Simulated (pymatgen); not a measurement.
# LiSbO₃: X-ray and neutron lines compared

LiSbO₃ in the monoclinic space group C2/m, with a = 5.087 Å, b = 9.393 Å, c = 5.058 Å and β = 104.6° (computed by DFT). Both patterns were computed from this one structure by kinematic theory, for Cu Kα radiation (1.5418 Å) and neutrons of 1.594 Å (nuclear scattering alone). The axis Q = 4π sin θ/λ doesn’t depend on the wavelength, so lines of the same planes stand at the same place.

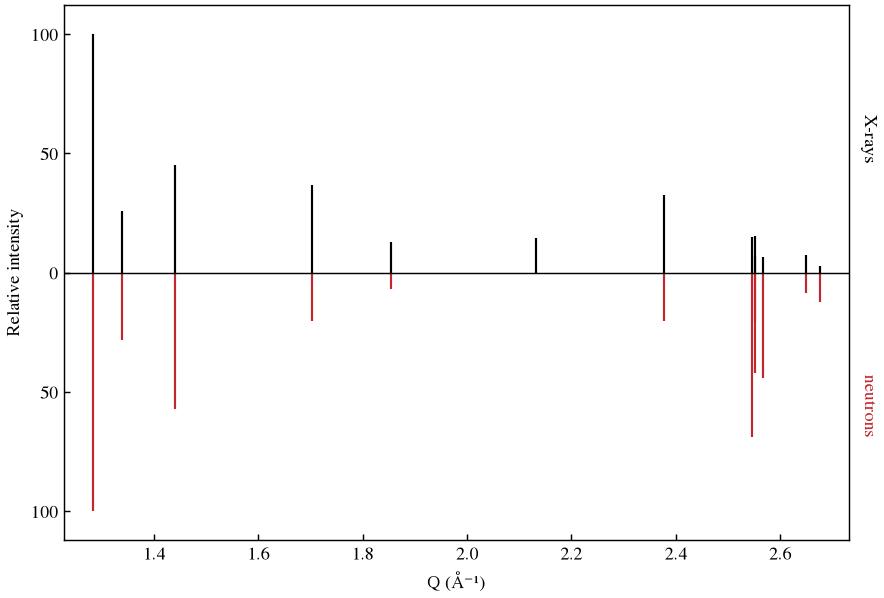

(001), at d = 4.896 Å, is the strongest line with both in the range shown. (131̄) goes from 15 % with X-rays to 69 % with neutrons. X-rays scatter from electrons, so Sb with 51 of them outweighs Li with 3, and the atoms' scattering falls off towards high Q. Neutrons scatter from nuclei, without such a fall-off, and with scattering lengths that have nothing to do with the number of electrons: 5.6 fm for Sb, 5.8 fm for O and −1.9 fm for Li. The negative sign of Li means a phase opposite to that of the other nuclei. The X-ray pattern was computed with B factors of 0.9 to 2.0 Å², the neutron pattern with B factors of 0.7 to 1.4 Å². Both patterns are scaled to their strongest line in the range shown, and some weak lines are left out. The run says nothing on whether this crystal structure is the stable one.

Run times and hardware (pymatgen, LiSbO3), all on 1 thread of Arm Neoverse V1, shared host:

| run | wall time |
| --- | --- |
| X-ray powder pattern | 1.4 s |
| neutron powder pattern | 1.4 s |
